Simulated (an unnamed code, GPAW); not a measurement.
**Second-order optical response of InGaSe2 (model structure)**

How strongly does InGaSe2 (model structure) double the frequency of light? The structure is a model built here, which may or may not match a known phase. The cell is first relaxed with the unnamed code.

Main program and level: GPAW 26.7.0; DFT, revPBE, plane-wave PAW (GPAW data sets), scalar-relativistic, independent-particle second-harmonic generation.

## (1) Starting point

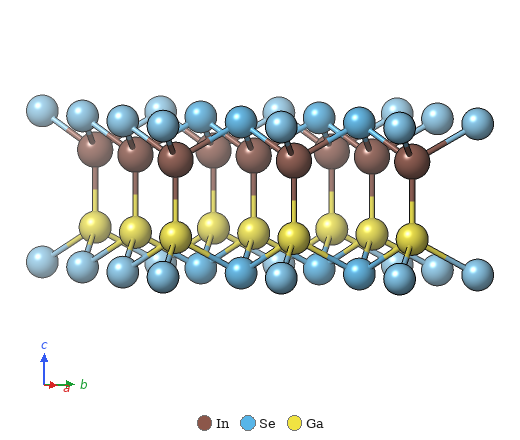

Start, viewed from the side, with the c axis up; indium brown, selenium blue, gallium yellow. 2×2×1 cells are drawn. Some periodic images of atoms are drawn too.

The cell holds 4 atoms: 1 In, 2 Se and 1 Ga. Cell: a = 3.915 Å, b = 3.915 Å, c = 33.643 Å, α = 90.0°, β = 90.0°, γ = 60.0°. The Ga of the upper face replaced by In in a single layer of GaSe. Vacuum lies along c. The height across the vacuum is the one that the program set for its solve, not the one typed.

## (2) Relaxation

The structure was built or cut out here, so it is relaxed before any spectrum is computed.

This step: DFT, revPBE, plane-wave PAW, default files, scalar-relativistic, relaxation (unnamed code).

input.yaml reads:

```yaml
crystal:
  lattice:
    - [3.9145426182, 0.0, 0.0]
    - [1.9572713091, 3.3900933516, 0.0]
    - [0.0, 0.0, 20.74487116]
  atoms:
    - { symbol: In, position: [0.0, 0.0, 0.56086534] }
    - { symbol: Se, position: [0.6666666667, 0.6666666667, 0.61861566] }
    - { symbol: Se, position: [0.6666666667, 0.6666666667, 0.38138434] }
    - { symbol: Ga, position: [0.0, 0.0, 0.43908341] }
  periodic: [true, true, false]
kpoints:
  mp_grid: { grid: [7, 7, 1] }
scf:
  occupations: { method: fermi_dirac, width: 0.05 }
hamiltonian:
  xc: revpbe
output:
  forces: true
  stress: true
relax:
  f_tol: 0.02
  max_steps: 50
  cell: {}
```

On the command line:

```bash
$ dft run input.yaml --threads 1 --pin off --max-ram 4096MiB --backend cpu --events-out ev --progress --plain --runs-dir out
```

Numbers of over 12 decimals in the logs are rounded to 6 here.

Output:

```text
[...]
cell:  # Å, volume = 463.2011 Å³
    - [3.987257, 0, 0]
    - [1.993629, 3.453066, 0]
    - [0, 0, 33.642666]
  atoms:
    - { symbol: In, position: [1.7898959879568024e-17, 0, 0.346432] }
    - { symbol: Se, position: [0.666667, 0.666667, 0.386253] }
    - { symbol: Se, position: [0.666667, 0.666667, 0.233589] }
    - { symbol: Ga, position: [1.0906624836766526e-17, 0, 0.266942] }
[key lines of the parts left out:]
SCF converged after 10 iterations
Free energy (F): -20339.874382 eV
Fermi energy:    -5.098084 eV
P = ½ c Tr σ = 0.0119 N/m
```

Elapsed: 69 s, on 1 thread of Arm Neoverse V1, shared host; peak memory 0.58 GiB.

With the open boundary the program solves in a cell lengthened to 33.6 Å along the normal; volumes below are of that cell.

Step by step:

```
step  energy less that of the first step (eV)  largest force component (eV/Å)  volume (Å³)
   1                                   0.0000                          1.4030       446.46
   2                                  -0.1863                          0.5718       453.92
   3                                  -0.2135                          0.0749       458.30
   4                                  -0.2152                          0.0214       461.34
   5                                  -0.2154                          0.0072       463.20
  6*                                  -0.2162                          0.0071       463.20
```

Relaxation steps marked * repeat the geometry before them on a plane-wave basis chosen anew for their cell, so energy and pressure can jump there.

The run keeps the 6 symmetry operations that it works with, so distortions that break them were not tested.

```
cell as run  before  after  change
      a (Å)   3.915  3.987  +1.9 %
      b (Å)   3.915  3.987  +1.9 %
```

The atoms that moved most (Å, along periodic axes as changes of fractional coordinates times the final cell, across vacuum about the mean position):

```
atom     dx     dy      dz  length
 Se2  0.000  0.000   0.161   0.161
 Ga4  0.000  0.000  -0.128   0.128
 Se3  0.000  0.000  -0.053   0.053
 In1  0.000  0.000   0.020   0.020
```

Final coordinates:

```
In Se Ga
1.0
     3.98726    0.00000    0.00000
     1.99363    3.45307    0.00000
     0.00000    0.00000   33.64267
In Se Ga
1 2 1
Direct
  0.00000 0.00000 0.34643
  0.66667 0.66667 0.38625
  0.66667 0.66667 0.23359
  0.00000 0.00000 0.26694
```

The relaxation ends with a largest force component of 0.0071 eV/Å.

## (3) Ground state

First the ground state: is it a metal or has it a gap?

This step: DFT, revPBE, plane-wave PAW (GPAW data sets), scalar-relativistic, ground state (GPAW 26.7.0).

The cell differs from the one that the last finished run ended in (c 33.643 → 20.745 Å).

gs.py reads:

```python
from ase import Atoms
from ase.dft.bandgap import bandgap
from gpaw import GPAW, PW, FermiDirac

atoms = Atoms(['In', 'Se', 'Se', 'Ga'],
              cell=[[3.987257418903, -0.000000000029, 0.000000000000],
                    [1.993628709476, 3.453066216183, 0.000000000000],
                    [0.000000000000, 0.000000000000, 20.744871160000]],
              scaled_positions=[[0.000000000000, 0.000000000000, 0.559211514800],
                                [0.666666666667, 0.666666666667, 0.623790443300],
                                [0.666666666667, 0.666666666667, 0.376209556700],
                                [0.000000000000, 0.000000000000, 0.430298862300]],
              pbc=[True, True, False])
atoms.calc = GPAW(mode=PW(500), xc='revPBE', kpts={'size': (7, 7, 1), 'gamma': True},
                  occupations=FermiDirac(0.05), maxiter=150, txt='gs.txt')
print('energy (eV)', atoms.get_potential_energy())
print('Fermi level (eV)', atoms.calc.get_fermi_level())
print('valence electrons', atoms.calc.get_number_of_electrons())
print('gap (eV)', bandgap(atoms.calc, output=None)[0])
print('direct gap (eV)', bandgap(atoms.calc, direct=True, output=None)[0])
atoms.calc.write('gs.gpw')
```

On the command line:

```bash
$ OMP_NUM_THREADS=1 python gs.py
```

Output:

```text
__  _  _
 | _ |_)|_||  |
 |__||  | ||/\| - 26.7.0

Versions:
  Python: 3.12.14
  ASE:    3.29.0
  Numpy:  2.5.5
  Scipy:  1.18.1
  Libxc:  7.0.0

Input parameters:
  mode=PW(ecut=500.0),
  kpts=MonkhorstPack(size=(7, 7, 1), gamma=True),
  maxiter=150,
  occupations=Occupations(name='fermi-dirac', width=0.05, fixmagmom=False),
  xc=XC(name='revPBE')

Diagonalizing LCAO Hamiltonian
Converting LCAO to pw mode

[...]
|         19 |         3.361 |     0.000 |
|         20 |         4.098 |     0.000 |

Gap: 1.294 eV
Transition (v -> c):
  (s=0, k=1, n=13, [0.14, 0.14, 0.00]) -> (s=0, k=0, n=14, [0.00, 0.00, 0.00])
Direct/indirect transitions are different
Direct gap: 1.378 eV
Transition at: (s=0, k=0, n=13, [0.00, 0.00, 0.00])
vacuum-level: 3.717  # V

--- standard output ---
energy (eV) -13.794367
Fermi level (eV) -1.387462
valence electrons 28.0
gap (eV) 1.293982
direct gap (eV) 1.377866
[key lines of the parts left out:]
Converged in 11 steps
Free energy:     -13.794368
dipole moment: (-32.817426, -18.947149, -0.014735)  # |e|*Ang
```

This step gave:

| Item | Value |
| --- | --- |
| energy | -13.79 eV |
| Fermi energy | -1.387 eV |
| gap on the k-mesh | 1.294 eV |
| direct gap on the mesh | 1.378 eV |
| electrons | 28 |

There is a gap, 1.29 eV on this mesh (points off the mesh can give less).

## (4) Momentum matrix elements

Second-order sums need momentum matrix elements between all pairs of bands on a mesh that isn't folded by the point group.

This step: DFT, revPBE, plane-wave PAW (GPAW data sets), scalar-relativistic, bands at fixed density, momentum matrix elements (GPAW 26.7.0).

nlo.py reads:

```python
from ase.dft.bandgap import bandgap
from gpaw import GPAW, FermiDirac
from gpaw.nlopt.matrixel import make_nlodata

calc = GPAW('gs.gpw').fixed_density(kpts={'size': (18, 18, 1), 'gamma': True}, nbands=36, convergence={'bands': 30},
                                    occupations=FermiDirac(0.001), symmetry={'point_group': False, 'time_reversal': True}, txt='nlo.txt')
print('gap (eV)', bandgap(calc, output=None)[0])
print('direct gap (eV)', bandgap(calc, direct=True, output=None)[0])
print('top band over the Fermi level (eV)', min(calc.get_eigenvalues(kpt=k)[29] for k in range(len(calc.get_ibz_k_points()))) - calc.get_fermi_level())
calc.write('nlo.gpw', mode='all')
make_nlodata('nlo.gpw', ni=0, nf=30).write('mml.npz')
```

On the command line:

```bash
$ OMP_NUM_THREADS=1 python nlo.py
```

Output:

```text
Diagonalizing LCAO Hamiltonian
Converting LCAO to pw mode
convergence criteria:
- Maximum integral of absolute [eigenst]ate change: 4e-08 eV^2 / valence electron
maximum number of iterations: 150

SCF iterations
|iter     |      energy | eigst |  dens |
|iter:   1||             | +2.29 |       |
|iter:   2||             | +1.16 |       |
|iter:   3||             | +0.41 |       |
[...]
|iter:  10||             | -5.98 |       |
|iter:  11||             | -6.80 |       |
|iter:  12||             | -7.43c|       |
SCF steps: 12
  __  _  _
 | _ |_)|_||  |
[...]
Python: 3.12.14
  ASE:    3.29.0
  Numpy:  2.5.5
  Scipy:  1.18.1
  Libxc:  7.0.0

Input parameters:
  mode=PW(ecut=500.0),
  convergence={'bands': 30},
  gpts=array([ 21,  21, 108]),
  kpts=MonkhorstPack(size=(18, 18, 1), gamma=True),
  maxiter=150,
  nbands=36,
  occupations=Occupations(name='fermi-dirac', width=0.001, fixmagmom=False),
  parallel={},
  symmetry=Symmetry(point_group=False),
  xc=XC(name='revPBE')

--- standard output ---
gap (eV) 1.291812
direct gap (eV) 1.377866
top band over the Fermi level (eV) 9.277676
Calculating momentum matrix elements for spin channel 0.
```

## (5) Second-harmonic generation

The second-order response, which needs sums over three bands.

This step: DFT, revPBE, plane-wave PAW (GPAW data sets), scalar-relativistic, independent-particle second-harmonic generation (GPAW 26.7.0).

shg.py reads:

```python
import numpy as np
from gpaw.mpi import world
from gpaw.nlopt.basic import NLOData
from gpaw.nlopt.shg import get_shg

nlodata = NLOData.load('mml.npz', comm=world)
w = np.linspace(0.05, 6, 121)
for pol in ['xxy', 'xxz', 'zxx', 'zzz']:
    x = get_shg(nlodata, freqs=w, eta=0.1, pol=pol, eshift=1.0, gauge='lg', out_name=f'shg_{pol}.npy')
    np.savetxt(f'shg_{pol}.txt', np.c_[w, x[1].real * 1e12, x[1].imag * 1e12], fmt='%.5g', header='eV, Re and Im chi(2) in pm/V')
```

On the command line:

```bash
$ OMP_NUM_THREADS=1 python shg.py
```

Output:

```text

--- standard output ---
Calculating SHG spectrum (in 1 cores).
Calculation in the lg gauge for element xxy.

Calculating SHG spectrum (in 1 cores).
Calculation in the lg gauge for element xxz.

Calculating SHG spectrum (in 1 cores).
Calculation in the lg gauge for element zxx.

Calculating SHG spectrum (in 1 cores).
Calculation in the lg gauge for element zzz.
```

Read-outs, printed or worked out from the files:

* largest chi(2) component at low energy: 55.50 nm pm/V
* largest chi(2) at a resonance: 420.9 nm pm/V

The |χ(2)(−2ω;ω,ω)| by pump photon energy; values in nm pm/V:

```
pump photon energy (eV)   xxy   xxz   zxx   zzz
                    0.5  60.4  5.05  2.35  18.8
                    1.0  81.9  3.57  7.99  40.1
                    1.5   138  86.5  90.0  91.2
                    2.0   188  89.6   100   207
                    2.5   376   138   123  88.6
                    3.0   417  56.4  68.5   379
                    3.5   215  56.2   104   109
                    4.0  85.0  24.6  18.6   141
                    4.5   140  17.6  73.2  38.6
                    5.0   149  75.4   216  60.2
                    5.5  69.1  16.4  32.1  24.0
                    6.0  31.6  5.14  17.0  11.2
```

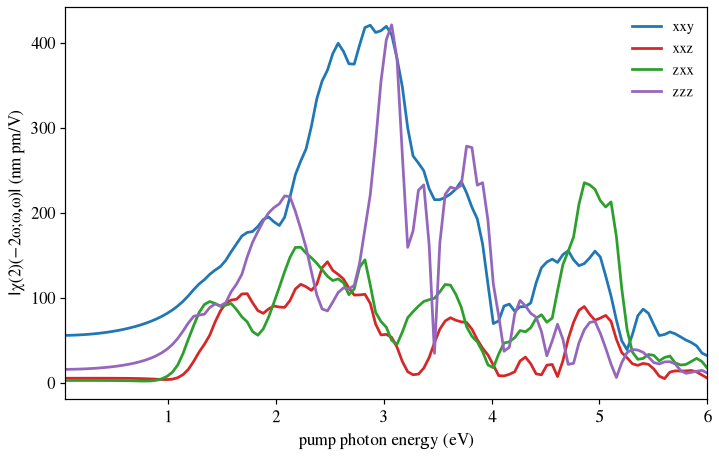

|χ(2)(−2ω;ω,ω)| against pump photon energy.

## (6) Shift current

The shift current is the intrinsic part of the bulk photovoltaic effect.

This step: DFT, revPBE, plane-wave PAW (GPAW data sets), scalar-relativistic, independent-particle shift current (GPAW 26.7.0).

shift.py reads:

```python
import numpy as np
from ase.units import Ha
from gpaw.mpi import world
from gpaw.nlopt.basic import NLOData
from gpaw.nlopt.shift import get_shift

nlodata = NLOData.load('mml.npz', comm=world)
w = np.linspace(0.0, 8, 121)
for pol in ['xxy', 'xxz', 'zxx', 'zzz']:
    x = get_shift(nlodata, freqs=w, eta=0.1, pol=pol, eshift=1.0 / Ha, Etol=0.01, out_name=f'shift_{pol}.npy')
    np.savetxt(f'shift_{pol}.txt', np.c_[w, x[1].real * 1e6], fmt='%.5g', header='eV, sigma in uA/V^2')
```

On the command line:

```bash
$ OMP_NUM_THREADS=1 python shift.py
```

Output:

```text

--- standard output ---
Calculating shift current (in 1 cores).
Calculation for element xxy.

Calculating shift current (in 1 cores).
Calculation for element xxz.

Calculating shift current (in 1 cores).
Calculation for element zxx.

Calculating shift current (in 1 cores).
Calculation for element zzz.
```

This step gave:

```
largest shift conductivity in size : 32.48 nm uA/V²
```

The shift-current conductivity by photon energy; values in nm uA/V²:

```
photon energy (eV)     xxy     xxz      zxx      zzz
               0.0       0       0        0        0
               0.5  0.0402  0.0157  -0.0153  -0.0281
               1.0  0.0877  0.0328  -0.0354  -0.0655
               1.5   0.155  0.0500  -0.0714   -0.134
               2.0   0.279  0.0196   -0.172   -0.343
               2.5   0.862   -1.64    -1.34    -3.40
               3.0    3.04    1.51    -4.21    -4.52
               3.5    8.86    2.81    0.614    -12.1
               4.0    11.4    6.75    0.207    -9.04
               4.5    19.0    4.03    -3.72     5.85
               5.0    5.65    13.6    -13.3     1.58
               5.5    18.0    7.72   -0.664    -1.01
               6.0    32.5    26.3    -1.94    -5.01
               6.5    16.0    16.8     1.62    -15.7
               7.0    20.3   -9.21    -13.4    -5.48
               7.5    12.8   -4.39    -1.98    -4.84
               8.0   0.493   -6.77     1.41    0.446
```

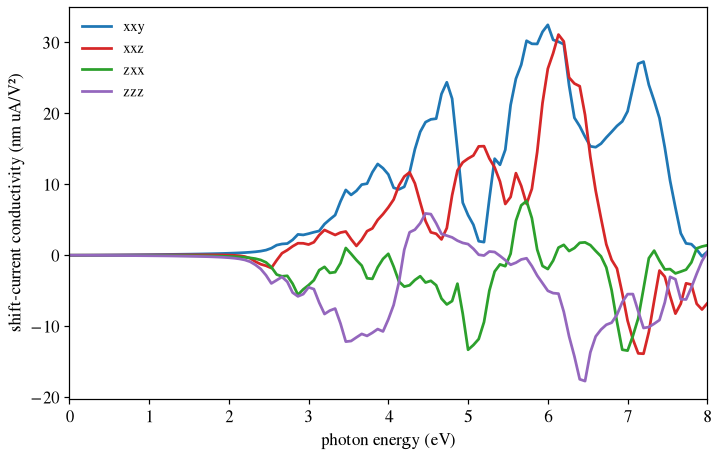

Shift-current conductivity against photon energy.

## (7) Results

| Quantity | Value |
| --- | --- |
| largest chi(2) component at low energy (second-harmonic generation, xxy, scissors 1 eV) | 55.5 nm pm/V |
| largest shift conductivity in size (shift current, scissors 1 eV) | 32.5 nm uA/V² |

What this shows: The largest component at low energy is 55.5 nm pm/V with a scissors shift of 1 eV; the highest resonance of the components run reaches 421 nm pm/V on the program's fine grid, a height that hangs on mesh and broadening. Heights and fine structure depend on the k-mesh and the broadening typed. These are independent-particle sums without local fields or excitons; the scissors shift is typed, and χ(2) falls as the gap grows. The scripts print values over the cell's volume; the tables give them times the cell height, 2.07 nm.

[Machine, clock and banner lines and Python warnings are left out of the logs.]

[Logs are printed without paths, hosts, clocks, repeated set-up lines and the standing remarks that a program may print on its own settings, such as how far it seeks lower states.]

[Hosts, paths, dates, database ids (printed as entryN), source tags and the programs' standing remarks are cut or masked in the printed files.]
